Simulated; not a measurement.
# A workflow on HF (hydrogen fluoride)

We compute energy and gradient (singlet HF, revPBE0-D4/x2c-SVPall), then energy and forces (triplet HF, U-revPBE0-D4/x2c-SVPall), then energy and forces (singlet HF, revPBE0-D4/x2c-TZVPall), then energy and gradient (triplet HF, U-revPBE0-D4/x2c-TZVPall), then energy and forces (singlet HF, revPBE0-D4/x2c-QZVPall), then energy and gradient (triplet HF, U-revPBE0-D4/x2c-QZVPall) of FH. 

The calculation is run with an electronic-structure code.

5 further runs of the same task are left out: 5 for a known fault of the program.

**What was measured.**

NIST CCCBDB quotes, for the gas: dipole moment 1.82 D.

The runs below are set against these values where they give the same quantity.

## 1. The system as given

The species is HF (2 atoms), meant as a singlet with charge 0. SMILES: `F`. The coordinates come from a PBE0-D4/def2-TZVP relaxation.

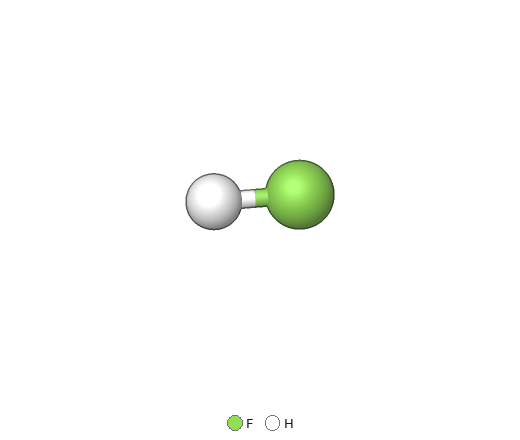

Viewed from a chosen angle; fluorine green, hydrogen white.

## 2. Energy and forces at revPBE0-D4/x2c-SVPall (sfX2C) (run 1)

File run.yaml:

```yaml
crystal:
  periodic: [false, false, false]
  atoms:
    - {symbol: F, position_ang: [-0.390000, 0.144600, -0.196400]}
    - {symbol: H, position_ang: [0.390000, -0.144600, 0.196400]}
basis:
  gaussian: {orbitals: x2c-SVPall.json}
hamiltonian: {xc: {name: revPBE0}, dispersion: d4}
output: {forces: true, orbitals: {seedname: orbitals}}
```

The basis set x2c-SVPall is read from a file made from the Basis Set Exchange's data (not shown).

Command:

```sh
$ dft run run.yaml --threads 1 --pin off --max-ram 2610MiB --events-out events.jsonl --progress --plain --runs-dir runs
```

What it wrote:

```text
Warning: RAYON_NUM_THREADS=1 ignored (pool sized by the plan → 1); use --threads N
Functional definition: revPBE0
  name "revPBE0"
  parameter a = 0.25
  parameter kappa = 1.245
  parameter beta = 0.06672455060314922
  exchange = (1 - a)*pbe_x(kappa = kappa, mu = beta*pi^2/3) + a*exact_x
  correlation = pbe_c(beta = beta)
181 factors; integrals over basis functions are off by at most 1.4e-3 eV
mean field evaluation 1: about -2730.6652 eV, gradient 2.8e1 eV
mean field evaluation 2: about -2730.2235 eV, gradient 3.4e1 eV
mean field evaluation 4: about -2731.8543 eV, gradient 3.5e-1 eV
mean field evaluation 8: about -2731.8539 eV, gradient 2.3e-4 eV
mean field -2731.85386518 eV, -100.3937778283 hartree, gradient 2.9e-5 eV, S^2 0.000000; 0 other end points of the search recorded, 0 dependent functions left out
the calculation of the forces begins
reference -2731.85387450 eV, -100.3937781709 hartree; 5, 5 occupied and 14, 14 virtual orbitals, 181 factors
Total energy: -2731.85875346 eV, -100.3939574694 hartree
Relativity: scalar
Atom 0 at    -0.390000     0.144600    -0.196400 Å, force    -0.025433     0.009430    -0.012808 eV/Å
Atom 1 at     0.390000    -0.144600     0.196400 Å, force     0.025433    -0.009430     0.012808 eV/Å
Dipole moment:     0.325294    -0.120609     0.163815 e Å
```

It took 0.18 s on 1 thread of Arm Neoverse V1, shared host.

## 3. The triplet: energy and forces at U-revPBE0-D4/x2c-SVPall (sfX2C) (run 2)

File input.yaml:

```yaml
crystal:
  periodic: [false, false, false]
  atoms:
    - symbol: F
      position_ang: [-0.390000, 0.144600, -0.196400]
    - symbol: H
      position_ang: [0.390000, -0.144600, 0.196400]
basis:
  gaussian: {orbitals: x2c-SVPall.json}
total_charge: 0
magnetization: {spin_polarized: true, initial_magnetization: 2}
hamiltonian: {xc: {name: revPBE0}, dispersion: d4}
output: {forces: true}
```

The basis set x2c-SVPall is read from a file made from the Basis Set Exchange's data (not shown).

Command:

```sh
$ dft run input.yaml --threads 1 --pin off --max-ram 2610MiB --events-out events.jsonl --progress --plain --runs-dir runs
```

What it wrote, shortened:

```text
Warning: RAYON_NUM_THREADS=1 ignored (pool sized by the plan → 1); use --threads N
[... 2 set-up lines as earlier in the session ...]
[...]
181 factors; integrals over basis functions are off by at most 1.4e-3 eV
[...]
mean field -2721.75966488 eV, -100.0228228094 hartree, gradient 5.0e-5 eV, S^2 2.001373; 0 other end points of the search recorded, 0 dependent functions left out
[...]
reference -2721.75968192 eV, -100.0228234357 hartree; 6, 4 occupied and 13, 15 virtual orbitals, 181 factors
Total energy: -2721.76456088 eV, -100.0230027342 hartree
Relativity: scalar
Atom 0 at    -0.390000     0.144600    -0.196400 Å, force   -11.438139     4.240910    -5.760129 eV/Å
Atom 1 at     0.390000    -0.144600     0.196400 Å, force    11.438139    -4.240910     5.760129 eV/Å
Dipole moment:    -0.425698     0.157836    -0.214377 e Å
```

It took 0.26 s on 1 thread of Arm Neoverse V1, shared host.

## 4. Energy and gradient at revPBE0-D4/x2c-TZVPall (sfX2C) (run 3)

File run.yaml:

```yaml
crystal:
  periodic: [false, false, false]
  atoms:
    - {symbol: F, position_ang: [-0.390000, 0.144600, -0.196400]}
    - {symbol: H, position_ang: [0.390000, -0.144600, 0.196400]}
basis:
  gaussian:
    orbitals: x2c-TZVPall.json
hamiltonian:
  xc: {name: revPBE0}
  dispersion: d4
output:
  forces: true
  orbitals: {seedname: orbitals}
```

The basis set x2c-TZVPall is read from a file made from the Basis Set Exchange's data (not shown).

Command:

```sh
$ dft run run.yaml --threads 1 --pin off --max-ram 2610MiB --events-out events.jsonl --progress --plain --runs-dir runs
```

What it wrote, shortened:

```text
Warning: RAYON_NUM_THREADS=1 ignored (pool sized by the plan → 1); use --threads N
[... 2 set-up lines as earlier in the session ...]
[...]
200 factors; their error is unknown
[...]
mean field -2735.51870824 eV, -100.5284583268 hartree, gradient 5.1e-6 eV, S^2 0.000000; 0 other end points of the search recorded, 0 dependent functions left out
[...]
reference -2735.51871894 eV, -100.5284587199 hartree; 5, 5 occupied and 32, 32 virtual orbitals, 200 factors
Total energy: -2735.52359790 eV, -100.5286380184 hartree
Relativity: scalar
Atom 0 at    -0.390000     0.144600    -0.196400 Å, force    -0.000297     0.000110    -0.000150 eV/Å
Atom 1 at     0.390000    -0.144600     0.196400 Å, force     0.000297    -0.000110     0.000150 eV/Å
Dipole moment:     0.336736    -0.124852     0.169577 e Å
```

Wall time 0.26 s (1 thread of Arm Neoverse V1, shared host).

## 5. The triplet: energy and forces at U-revPBE0-D4/x2c-TZVPall (sfX2C) (run 4)

File job.yaml:

```yaml
crystal:
  periodic: [false, false, false]
  atoms:
    - {symbol: F, position_ang: [-0.390000, 0.144600, -0.196400]}
    - {symbol: H, position_ang: [0.390000, -0.144600, 0.196400]}
basis:
  gaussian: {orbitals: x2c-TZVPall.json}
magnetization: {spin_polarized: true, initial_magnetization: 2}
hamiltonian: {xc: {name: revPBE0}, dispersion: d4}
output: {forces: true}
```

The basis set x2c-TZVPall is read from a file made from the Basis Set Exchange's data (not shown).

Command:

```sh
$ dft run job.yaml --threads 1 --pin off --max-ram 2610MiB --events-out events.jsonl --progress --plain --runs-dir runs
```

What it wrote, shortened:

```text
Warning: RAYON_NUM_THREADS=1 ignored (pool sized by the plan → 1); use --threads N
[... 2 set-up lines as earlier in the session ...]
[...]
200 factors; their error is unknown
[...]
mean field -2725.53578053 eV, -100.1615925001 hartree, gradient 2.1e-5 eV, S^2 2.001702; 0 other end points of the search recorded, 0 dependent functions left out
[...]
reference -2725.53580269 eV, -100.1615933143 hartree; 6, 4 occupied and 31, 33 virtual orbitals, 200 factors
Total energy: -2725.54068165 eV, -100.1617726128 hartree
Relativity: scalar
Atom 0 at    -0.390000     0.144600    -0.196400 Å, force   -10.480146     3.885716    -5.277694 eV/Å
Atom 1 at     0.390000    -0.144600     0.196400 Å, force    10.480146    -3.885716     5.277694 eV/Å
Dipole moment:    -0.450781     0.167136    -0.227009 e Å
```

It took 0.34 s on 1 thread of Arm Neoverse V1, shared host.

## 6. Energy and gradient at revPBE0-D4/x2c-QZVPall (sfX2C) (run 5)

File input.yaml:

```yaml
crystal:
  periodic: [false, false, false]
  atoms:
    - {symbol: F, position_ang: [-0.390000, 0.144600, -0.196400]}
    - {symbol: H, position_ang: [0.390000, -0.144600, 0.196400]}
basis:
  gaussian: {orbitals: x2c-QZVPall.json}
hamiltonian: {xc: {name: revPBE0}, dispersion: d4}
output: {forces: true, orbitals: {seedname: orbitals}}
```

The basis set x2c-QZVPall is read from a file made from the Basis Set Exchange's data (not shown).

Command:

```sh
$ dft run input.yaml --threads 1 --pin off --max-ram 2610MiB --events-out events.jsonl --progress --plain --runs-dir runs
```

What it wrote, shortened:

```text
Warning: RAYON_NUM_THREADS=1 ignored (pool sized by the plan → 1); use --threads N
[... 2 set-up lines as earlier in the session ...]
[...]
253 factors; their error is unknown
[...]
mean field -2735.75002798 eV, -100.5369591703 hartree, gradient 6.6e-5 eV, S^2 0.000000; 0 other end points of the search recorded, 0 dependent functions left out
[...]
reference -2735.75003897 eV, -100.5369595742 hartree; 5, 5 occupied and 82, 82 virtual orbitals, 253 factors
Total energy: -2735.75491793 eV, -100.5371388727 hartree
Relativity: scalar
Atom 0 at    -0.390000     0.144600    -0.196400 Å, force     0.127197    -0.047161     0.064055 eV/Å
Atom 1 at     0.390000    -0.144600     0.196400 Å, force    -0.127197     0.047161    -0.064055 eV/Å
Dipole moment:     0.321882    -0.119344     0.162097 e Å
```

Wall time 0.52 s (1 thread of Arm Neoverse V1, shared host).

## 7. The triplet: energy and forces at U-revPBE0-D4/x2c-QZVPall (sfX2C) (run 6)

job.yaml, as its differences from that of step 5:

```diff
@@ -6,3 +6,3 @@
 basis:
-  gaussian: {orbitals: x2c-TZVPall.json}
+  gaussian: {orbitals: x2c-QZVPall.json}
 magnetization: {spin_polarized: true, initial_magnetization: 2}
```

The basis set x2c-QZVPall is read from a file made from the Basis Set Exchange's data (not shown).

Command:

```sh
$ dft run job.yaml --threads 1 --pin off --max-ram 2610MiB --events-out events.jsonl --progress --plain --runs-dir runs
```

What it wrote, shortened:

```text
Warning: RAYON_NUM_THREADS=1 ignored (pool sized by the plan → 1); use --threads N
[... 2 set-up lines as earlier in the session ...]
[...]
253 factors; their error is unknown
[...]
mean field -2725.85749776 eV, -100.1734153900 hartree, gradient 3.0e-5 eV, S^2 2.001773; 0 other end points of the search recorded, 0 dependent functions left out
[...]
reference -2725.85752108 eV, -100.1734162471 hartree; 6, 4 occupied and 81, 83 virtual orbitals, 253 factors
Total energy: -2725.86240004 eV, -100.1735955456 hartree
Relativity: scalar
Atom 0 at    -0.390000     0.144600    -0.196400 Å, force    -9.657771     3.580804    -4.863554 eV/Å
Atom 1 at     0.390000    -0.144600     0.196400 Å, force     9.657771    -3.580804     4.863554 eV/Å
Dipole moment:    -0.435186     0.161354    -0.219155 e Å
```

Wall time 0.74 s (1 thread of Arm Neoverse V1, shared host).

## 8. What came out

| quantity | value |
| --- | --- |
| run 1, revPBE0-D4/x2c-SVPall: total energy | -100.39396 Eh |
| run 1, revPBE0-D4/x2c-SVPall: dipole moment | 1.84 D |
| run 1, revPBE0-D4/x2c-SVPall: HOMO energy | -10.88 eV |
| run 1, revPBE0-D4/x2c-SVPall: LUMO energy | 1.74 eV |
| run 1, revPBE0-D4/x2c-SVPall: HOMO–LUMO gap | 12.61 eV |
| run 1, revPBE0-D4/x2c-SVPall: dispersion energy | -0.47 kJ/mol |
| run 1, revPBE0-D4/x2c-SVPall: largest force on an atom | 0.030 eV/Å |
| triplet, run 2: total energy | -100.02300 Eh |
| triplet, run 2: dipole moment | 2.41 D |
| triplet, run 2: dispersion energy | -0.47 kJ/mol |
| triplet, run 2: ⟨S²⟩ | 2.001 |
| triplet, run 2: largest force on an atom | 13.491 eV/Å |
| run 3, revPBE0-D4/x2c-TZVPall: total energy | -100.52864 Eh |
| run 3, revPBE0-D4/x2c-TZVPall: dipole moment | 1.91 D |
| run 3, revPBE0-D4/x2c-TZVPall: HOMO energy | -11.58 eV |
| run 3, revPBE0-D4/x2c-TZVPall: LUMO energy | 0.82 eV |
| run 3, revPBE0-D4/x2c-TZVPall: HOMO–LUMO gap | 12.40 eV |
| run 3, revPBE0-D4/x2c-TZVPall: dispersion energy | -0.47 kJ/mol |
| run 3, revPBE0-D4/x2c-TZVPall: largest force on an atom | 0.000 eV/Å |
| triplet, run 4: total energy | -100.16177 Eh |
| triplet, run 4: dipole moment | 2.55 D |
| triplet, run 4: dispersion energy | -0.47 kJ/mol |
| triplet, run 4: ⟨S²⟩ | 2.002 |
| triplet, run 4: largest force on an atom | 12.361 eV/Å |
| run 5, revPBE0-D4/x2c-QZVPall: total energy | -100.53714 Eh |
| run 5, revPBE0-D4/x2c-QZVPall: dipole moment | 1.82 D |
| vertical energy of the triplet above the singlet, revPBE0-D4/x2c-SVPall | 10.094 eV |
| vertical energy of the triplet above the singlet, revPBE0-D4/x2c-TZVPall | 9.983 eV |
| vertical energy of the triplet above the singlet, revPBE0-D4/x2c-QZVPall | 9.893 eV |

At revPBE0-D4/x2c-SVPall: at this shape the triplet lies 10.09 eV (233 kcal/mol) above the singlet. At revPBE0-D4/x2c-TZVPall: at this shape the triplet lies 9.98 eV (230 kcal/mol) above the singlet. At revPBE0-D4/x2c-QZVPall: at this shape the triplet lies 9.89 eV (228 kcal/mol) above the singlet. At revPBE0-D4/x2c-QZVPall: The measured dipole moment is 1.82 D (NIST CCCBDB); the computed value is within 0.01 D.
